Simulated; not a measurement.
**C8H4N2: single points with varied inputs**

How do the results and run time of C8H4N2 respond when the settings are drawn wide?

Method: the settings change from run to run; program: unnamed code, Gaussian basis.

## 1. The relaxed structure

The structure was relaxed beforehand with PBE0-D4 in a triple-zeta def2 set.

SMILES `N#Cc1cccc(C#N)c1`, 14 atoms, charge 0, spin multiplicity 1.

Atoms are counted from 1 here; the program's logs count them from 0.

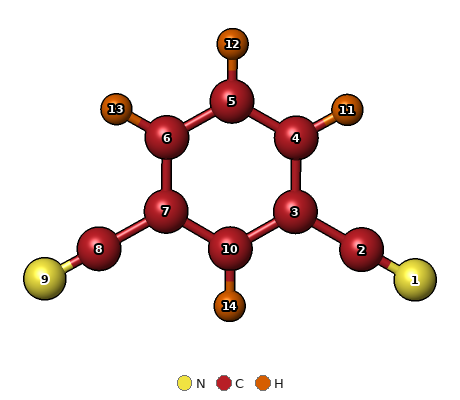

The structure; nitrogen yellow, carbon red, hydrogen orange; atoms are numbered from 1 in the order of the file.

As a file:

```csv
atom,x (Å),y (Å),z (Å)
N1,0.97944,-3.50811,-1.15495
C2,0.64407,-2.44436,-0.87040
C3,0.22484,-1.12497,-0.52310
C4,-0.61239,-0.41307,-1.38239
C5,-1.01797,0.86610,-1.04441
C6,-0.59725,1.44219,0.14139
C7,0.23996,0.72946,0.99999
C8,0.67471,1.32240,2.22334
N9,1.02257,1.80499,3.20878
C10,0.65434,-0.55676,0.67136
H11,-0.93765,-0.87013,-2.30844
H12,-1.66782,1.41904,-1.71116
H13,-0.91062,2.44252,0.41234
H14,1.30376,-1.10930,1.33764
```

## 2. r2SCANh/x2c-TZVPPall

Options: finite nuclei, D3(BJ) dispersion.

The input, in.yaml:

```yaml
crystal:
  periodic: [false, false, false]
  atoms:
    - {symbol: N, position_ang: [0.979439, -3.508105, -1.154948]}
    - {symbol: C, position_ang: [0.644066, -2.444359, -0.870403]}
    - {symbol: C, position_ang: [0.224836, -1.124968, -0.523103]}
    - {symbol: C, position_ang: [-0.612391, -0.413073, -1.382390]}
    - {symbol: C, position_ang: [-1.017972, 0.866096, -1.044407]}
    - {symbol: C, position_ang: [-0.597252, 1.442188, 0.141388]}
    - {symbol: C, position_ang: [0.239962, 0.729457, 0.999995]}
    - {symbol: C, position_ang: [0.674707, 1.322402, 2.223341]}
    - {symbol: N, position_ang: [1.022574, 1.804993, 3.208781]}
    - {symbol: C, position_ang: [0.654345, -0.556760, 0.671357]}
    - {symbol: H, position_ang: [-0.937646, -0.870129, -2.308444]}
    - {symbol: H, position_ang: [-1.667816, 1.419042, -1.711164]}
    - {symbol: H, position_ang: [-0.910616, 2.442518, 0.412337]}
    - {symbol: H, position_ang: [1.303756, -1.109302, 1.337639]}
basis:
  gaussian: {orbitals: x2c-TZVPPall, nuclear_model: gaussian}
hamiltonian: {xc: {name: r2SCANh}, dispersion: d3bj}
output: {forces: true}
```

On the command line:

```sh
$ dft run in.yaml --threads 2 --pin off --events-out ev --progress --plain --max-ram 32768MiB --backend cuda --devices 0, --max-vram 18GiB
```

Log:

```text
Warning: the engine holds no damping parameters fitted to this dispersion correction and functional, so the run takes those fitted to r2scanh beside the three-body term, which d3bj leaves out (hamiltonian.dispersion, under Limitations)
Functional definition: r2SCANh
  name "r2SCANh"
  cite "Bursch, Neugebauer, Ehlert & Grimme, J. Chem. Phys. 156, 134105 (2022) doi:10.1063/5.0086040"
  cite "Furness, Kaplan, Ning, Perdew & Sun, J. Phys. Chem. Lett. 11, 8208 (2020) doi:10.1021/acs.jpclett.0c02405"
  cite "Furness, Kaplan, Ning, Perdew & Sun, J. Phys. Chem. Lett. 11, 9248 (2020) doi:10.1021/acs.jpclett.0c03077"
  parent r2scan
  parameter a = 0.1
  parameter k0 = 0.174
  parameter k1 = 0.065
  parameter a1 = 4.9479
  exchange = (1 - a)*r2scan_x(k0 = k0, k1 = k1, a1 = a1) + a*exact_x
  correlation = r2scan_c
1986 factors; their error is unknown
mean field evaluation 1: about -11330.4952 eV, gradient 7.2e1 eV
mean field evaluation 2: about -11324.9353 eV, gradient 8.8e1 eV
mean field evaluation 4: about -11341.5764 eV, gradient 7.5e0 eV
mean field evaluation 8: about -11341.7240 eV, gradient 3.8e-1 eV
mean field evaluation 16: about -11341.7032 eV, gradient 1.3e-2 eV
mean field -11341.70316120 eV, -416.7999034916 hartree, gradient 5.0e-5 eV, S^2 0.000000; 0 other end points of the search recorded, 0 dependent functions left out
the calculation of the forces begins
reference -11341.70317280 eV, -416.7999039178 hartree; 33, 33 occupied and 333, 333 virtual orbitals, 1986 factors
Total energy: -11341.84062031 eV, -416.8049550206 hartree
Relativity: scalar
Atom 0 at     0.979439    -3.508105    -1.154948 Å, force     0.026460    -0.085024    -0.023322 eV/Å
Atom 1 at     0.644066    -2.444359    -0.870403 Å, force    -0.049836     0.160239     0.044318 eV/Å
Atom 2 at     0.224836    -1.124968    -0.523103 Å, force     0.040121    -0.122263    -0.030082 eV/Å
Atom 3 at    -0.612391    -0.413073    -1.382390 Å, force    -0.065717    -0.021082    -0.129723 eV/Å
Atom 4 at    -1.017972     0.866096    -1.044407 Å, force    -0.051599     0.043814    -0.052770 eV/Å
Atom 5 at    -0.597252     1.442188     0.141388 Å, force    -0.064477     0.131874    -0.004039 eV/Å
Atom 6 at     0.239962     0.729457     0.999995 Å, force     0.041377     0.052994     0.113873 eV/Å
Atom 7 at     0.674707     1.322402     2.223341 Å, force    -0.051601    -0.074158    -0.148101 eV/Å
Atom 8 at     1.022574     1.804993     3.208781 Å, force     0.027506     0.039053     0.078625 eV/Å
Atom 9 at     0.654345    -0.556760     0.671357 Å, force     0.094449    -0.080207     0.096865 eV/Å
Atom 10 at    -0.937646    -0.870129    -2.308444 Å, force     0.027251     0.031955     0.072204 eV/Å
Atom 11 at    -1.667816     1.419042    -1.711164 Å, force     0.049759    -0.042526     0.051150 eV/Å
Atom 12 at    -0.910616     2.442518     0.412337 Å, force     0.026371    -0.077358    -0.017564 eV/Å
Atom 13 at     1.303756    -1.109302     1.337639 Å, force    -0.050066     0.042689    -0.051436 eV/Å
Dipole moment:    -0.552925     0.470357    -0.567228 e Å
```

It took 10 s on 1 × H100 (card shared with other runs) with 2 threads of AMD EPYC 7R13, shared host; peak host memory 0.95 GiB.

Largest force 0.174 eV/Å, dipole 4.42 D.

## 3. wPBEh/cc-pVDZ

This run has coordinates scaled by 1.05, a point charge of -1.00 e beside it, the search for lower states set to off.

The input, in.yaml:

```yaml
crystal:
  periodic: [false, false, false]
  atoms:
    - {symbol: N, position_ang: [1.028411, -3.683510, -1.212696]}
    - {symbol: C, position_ang: [0.676269, -2.566576, -0.913923]}
    - {symbol: C, position_ang: [0.236077, -1.181216, -0.549258]}
    - {symbol: C, position_ang: [-0.643011, -0.433726, -1.451509]}
    - {symbol: C, position_ang: [-1.068871, 0.909401, -1.096627]}
    - {symbol: C, position_ang: [-0.627114, 1.514297, 0.148457]}
    - {symbol: C, position_ang: [0.251960, 0.765930, 1.049995]}
    - {symbol: C, position_ang: [0.708442, 1.388523, 2.334508]}
    - {symbol: N, position_ang: [1.073703, 1.895243, 3.369220]}
    - {symbol: C, position_ang: [0.687062, -0.584598, 0.704925]}
    - {symbol: H, position_ang: [-0.984528, -0.913636, -2.423866]}
    - {symbol: H, position_ang: [-1.751207, 1.489994, -1.796722]}
    - {symbol: H, position_ang: [-0.956147, 2.564644, 0.432954]}
    - {symbol: H, position_ang: [1.368944, -1.164767, 1.404521]}
basis:
  gaussian: {orbitals: cc-pVDZ, point_charges: [{charge: -1.00, position_ang: [6.284, 0.462, 0.881]}]}
hamiltonian: {xc: {name: wPBEh}}
scf: {lower_state_search: off}
```

On the command line:

```sh
$ dft run in.yaml --threads 2 --pin off --events-out ev --progress --plain --max-ram 32768MiB --backend cpu
```

Log (excerpt; [...] marks lines left out):

```text
Functional definition: wPBEh
  name "wPBEh"
  cite "Heyd, Scuseria & Ernzerhof, J. Chem. Phys. 118, 8207 (2003) doi:10.1063/1.1564060"
  cite "Krukau, Vydrov, Izmaylov & Scuseria, J. Chem. Phys. 125, 224106 (2006) doi:10.1063/1.2404663"
  cite "Heyd & Scuseria, J. Chem. Phys. 120, 7274 (2004) doi:10.1063/1.1668634"
  cite "Ernzerhof & Perdew, J. Chem. Phys. 109, 3313 (1998) doi:10.1063/1.476928"
  cite "Perdew, Burke & Ernzerhof, Phys. Rev. Lett. 77, 3865 (1996) doi:10.1103/PhysRevLett.77.3865"
  parent pbe
[...]
2140 factors; their error is unknown
125 factors; integrals over basis functions are off by at most 2.2e-7 eV
[...]
mean field -11327.22860654 eV, -416.2679734192 hartree, gradient 7.2e-6 eV, S^2 0.000000; 0 other end points of the search recorded, 0 dependent functions left out
reference -11327.22864093 eV, -416.2679746828 hartree; 33, 33 occupied and 127, 127 virtual orbitals, 2140 factors
Total energy: -11327.22864093 eV, -416.2679746828 hartree
Checks for a lower state left out: stability, starts, cluster_reference, orbital_swaps, neighbouring_geometries, increment
```

Run time: 3 s. Hardware: 2 threads of AMD EPYC 7R13, shared host.

## 4. CCSD(T)/pcseg-2

Set apart from the defaults: high accuracy, the search for lower states set to light.

The input, in.yaml:

```yaml
crystal:
  periodic: [false, false, false]
  atoms:
    - {symbol: N, position_ang: [0.979439, -3.508105, -1.154948]}
    - {symbol: C, position_ang: [0.644066, -2.444359, -0.870403]}
    - {symbol: C, position_ang: [0.224836, -1.124968, -0.523103]}
    - {symbol: C, position_ang: [-0.612391, -0.413073, -1.382390]}
    - {symbol: C, position_ang: [-1.017972, 0.866096, -1.044407]}
    - {symbol: C, position_ang: [-0.597252, 1.442188, 0.141388]}
    - {symbol: C, position_ang: [0.239962, 0.729457, 0.999995]}
    - {symbol: C, position_ang: [0.674707, 1.322402, 2.223341]}
    - {symbol: N, position_ang: [1.022574, 1.804993, 3.208781]}
    - {symbol: C, position_ang: [0.654345, -0.556760, 0.671357]}
    - {symbol: H, position_ang: [-0.937646, -0.870129, -2.308444]}
    - {symbol: H, position_ang: [-1.667816, 1.419042, -1.711164]}
    - {symbol: H, position_ang: [-0.910616, 2.442518, 0.412337]}
    - {symbol: H, position_ang: [1.303756, -1.109302, 1.337639]}
basis:
  gaussian: {orbitals: pcseg-2}
hamiltonian: {xc: {name: HF}}
correlation: {method: ccsd_t}
accuracy: high
scf: {lower_state_search: light}
```

On the command line:

```sh
$ dft run in.yaml --threads 2 --pin off --events-out ev --progress --plain --max-ram 32768MiB --backend cuda --devices 0, --max-vram 18GiB
```

Log (excerpt; [...] marks lines left out):

```text
Functional definition: HF
  name "HF"
  cite "Fock, Z. Phys. 61, 126 (1930) doi:10.1007/BF01340294"
  parent pbe
[...]
6404 factors; integrals over basis functions are off by at most 5.6e-8 eV
[...]
mean field -11273.22876878 eV, -414.2835159837 hartree, gradient 3.0e-8 eV, S^2 0.000000; 0 other end points of the search recorded, 0 dependent functions left out; unrestricted orbitals would lower it
10 core orbitals not correlated: weight in the atoms' cores, before any rotation towards them, 1.000 or more for the frozen orbitals, at most 0.000 for the correlated occupied ones
reference -11273.22876878 eV, -414.2835159837 hartree; 23, 23 occupied and 323, 323 virtual orbitals, 6404 factors
second order -42.79512981 eV of doubles, -0.00000000 eV of singles
cycle   1  -41.40811029 eV  change     1.4e0 eV  update   1.7e-1
[...]
cycle  22  -43.00941532 eV  change    3.6e-9 eV  update   1.9e-9
perturbative correction -2.40961819 eV, -0.0885518351 hartree
Total energy: -11318.64780229 eV, -415.9526346790 hartree
```

Run time: 2.3 min. Hardware: 1 × H100 (card shared with other runs) with 2 threads of AMD EPYC 7R13, shared host; peak host memory 3.2 GiB.

T1 0.013.

## 5. r2SCANh/aug-cc-pVDZ

Set apart from the defaults: the search for lower states set to light.

in.yaml: that of step 4 with these lines changed.

```diff
@@ -18,6 +18,5 @@
 basis:
-  gaussian: {orbitals: pcseg-2}
-hamiltonian: {xc: {name: HF}}
-correlation: {method: ccsd_t}
-accuracy: high
+  gaussian: {orbitals: aug-cc-pVDZ}
+hamiltonian: {xc: {name: r2SCANh}}
 scf: {lower_state_search: light}
+output: {forces: true}
```

On the command line:

```sh
$ dft run in.yaml --threads 2 --pin off --events-out ev --progress --plain --max-ram 32768MiB --backend cpu
```

Log (excerpt; [...] marks lines left out):

```text
Functional definition: r2SCANh
  name "r2SCANh"
  cite "Bursch, Neugebauer, Ehlert & Grimme, J. Chem. Phys. 156, 134105 (2022) doi:10.1063/5.0086040"
  cite "Furness, Kaplan, Ning, Perdew & Sun, J. Phys. Chem. Lett. 11, 8208 (2020) doi:10.1021/acs.jpclett.0c02405"
  cite "Furness, Kaplan, Ning, Perdew & Sun, J. Phys. Chem. Lett. 11, 9248 (2020) doi:10.1021/acs.jpclett.0c03077"
  parent r2scan
[...]
2711 factors; integrals over basis functions are off by at most 9.3e-4 eV
[...]
mean field -11334.04836561 eV, -416.5185949422 hartree, gradient 2.5e-5 eV, S^2 0.000000; 0 other end points of the search recorded, 0 dependent functions left out
[...]
reference -11334.04840412 eV, -416.5185963575 hartree; 33, 33 occupied and 233, 233 virtual orbitals, 2711 factors
Total energy: -11334.04840412 eV, -416.5185963575 hartree
[...]
Atom 4 at    -1.017972     0.866096    -1.044407 Å, force    -0.123271     0.104788    -0.126310 eV/Å
Atom 5 at    -0.597252     1.442188     0.141388 Å, force    -0.084432     0.250223     0.057322 eV/Å
Atom 6 at     0.239962     0.729457     0.999995 Å, force     0.060667     0.097491     0.182836 eV/Å
Atom 7 at     0.674707     1.322402     2.223341 Å, force    -0.372324    -0.523204    -1.059965 eV/Å
Atom 8 at     1.022574     1.804993     3.208781 Å, force     0.438971     0.609962     1.244299 eV/Å
Atom 9 at     0.654345    -0.556760     0.671357 Å, force     0.172267    -0.146420     0.176711 eV/Å
Atom 10 at    -0.937646    -0.870129    -2.308444 Å, force    -0.060319    -0.080910    -0.168893 eV/Å
Atom 11 at    -1.667816     1.419042    -1.711164 Å, force    -0.123584     0.104972    -0.126706 eV/Å
Atom 12 at    -0.910616     2.442518     0.412337 Å, force    -0.058162     0.181912     0.046986 eV/Å
Atom 13 at     1.303756    -1.109302     1.337639 Å, force     0.114936    -0.097701     0.117853 eV/Å
Dipole moment:    -0.554882     0.472022    -0.569236 e Å
```

It took 25 s on 2 threads of AMD EPYC 7R13, shared host; peak memory 1.4 GiB.

Largest force 1.454 eV/Å, dipole 4.44 D.

[end of part 1 of 2]
